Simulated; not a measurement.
Single-point calculation of C3H2F (charge +1)

- system: C3H2F, charge +1
- method: RHF-CCSD(T), frozen core/def2-TZVPP

The geometry comes from this level: PBE0-D4/def2-TZVP.

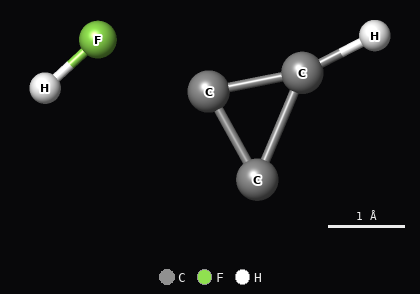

Fig. 1: The structure as given in the input (ball-and-stick view, seen on its broad side). Bond lengths as drawn: C–C 1.27 to 1.54 Å, C–H 1.08 Å and F–H 0.95 Å.

Input:
```yaml
crystal:
  periodic: [false, false, false]
  atoms:
    - {symbol: C, position_ang: [-0.622591, -1.242608, 0.213422]}
    - {symbol: C, position_ang: [-0.087040, -0.042686, -0.052457]}
    - {symbol: C, position_ang: [0.586072, -0.568501, 0.890077]}
    - {symbol: F, position_ang: [-0.212748, 1.279976, -0.997031]}
    - {symbol: H, position_ang: [-0.935391, 1.215674, -1.614183]}
    - {symbol: H, position_ang: [1.312640, -0.758777, 1.670641]}
basis:
  gaussian: {orbitals: def2-TZVPP}
total_charge: 1
correlation: {method: ccsd_t}
```

Hardware: 2 threads of Intel Xeon, 11 GiB of memory available, shared host.

Launched with:
```bash
dft run in.yaml --threads 2 --pin off --events-out ev --progress --plain --max-ram 4352MiB
```

Log:
```
Functional definition: HF
  name "HF"
  cite "Fock, Z. Phys. 61, 126 (1930) doi:10.1007/BF01340294"
  parent pbe
  exchange = exact_x
  correlation = 0
952 factors; integrals over basis functions are off by at most 7.4e-4 eV
mean field evaluation 1: about -5812.8554 eV, gradient 4.2e1 eV
mean field evaluation 2: about -5812.8668 eV, gradient 4.2e1 eV
mean field evaluation 4: about -5816.1235 eV, gradient 4.4e0 eV
mean field evaluation 8: about -5816.2071 eV, gradient 6.0e-1 eV
mean field evaluation 16: about -5816.2111 eV, gradient 2.8e-6 eV
mean field -5816.21107116 eV, -213.7418144958 hartree, gradient 2.8e-6 eV, S^2 0.000000; 0 other end points of the search recorded, 0 dependent functions left out
4 core orbitals not correlated: weight in the atoms' cores, before any rotation towards them, 1.000 or more for the frozen orbitals, at most 0.000 for the correlated occupied ones
reference -5816.21107116 eV, -213.7418144958 hartree; 10, 10 occupied and 138, 138 virtual orbitals, 952 factors
second order -18.51165997 eV of doubles, -0.00000000 eV of singles
cycle   1  -18.22098778 eV  change    2.9e-1 eV  update   1.1e-1
cycle   2  -18.75236330 eV  change   -5.3e-1 eV  update   3.5e-2
cycle   3  -18.88029713 eV  change   -1.3e-1 eV  update   1.9e-2
cycle   4  -18.86898538 eV  change    1.1e-2 eV  update   6.5e-3
cycle   5  -18.86742848 eV  change    1.6e-3 eV  update   4.0e-3
cycle   6  -18.86988123 eV  change   -2.5e-3 eV  update   1.8e-3
cycle   7  -18.86910870 eV  change    7.7e-4 eV  update   1.0e-3
cycle   8  -18.86876712 eV  change    3.4e-4 eV  update   4.7e-4
cycle   9  -18.86910248 eV  change   -3.4e-4 eV  update   2.1e-4
cycle  10  -18.86899875 eV  change    1.0e-4 eV  update   8.4e-5
cycle  11  -18.86904734 eV  change   -4.9e-5 eV  update   3.5e-5
cycle  12  -18.86907656 eV  change   -2.9e-5 eV  update   1.3e-5
cycle  13  -18.86907599 eV  change    5.7e-7 eV  update   5.3e-6
```

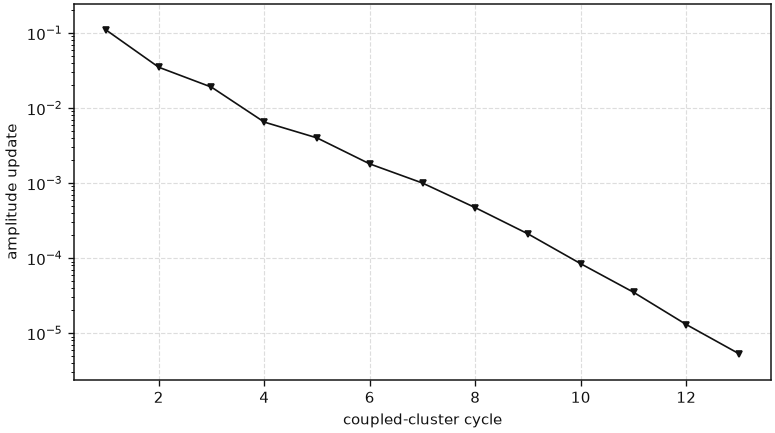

Fig. 2: Convergence of the coupled-cluster equations: amplitude update against the coupled-cluster cycle. The residual falls at every step.

```
perturbative correction -0.94072968 eV, -0.0345711782 hartree
Total energy: -5836.02087684 eV, -214.4698114268 hartree
```

Summary:

| quantity | value |
| --- | --- |
| outcome | converged |
| total energy | −5836.0209 eV |
| mean-field energy | −5816.2111 eV |
| CCSD correlation | −18.8691 eV |
| (T) correction | −0.9407 eV |
| T1 diagnostic | 0.018 |
| SCF solution under orbital rotations | stable |
| wall time | 8 s (CPU time 15 s) |
| peak memory | 1.2 GiB |
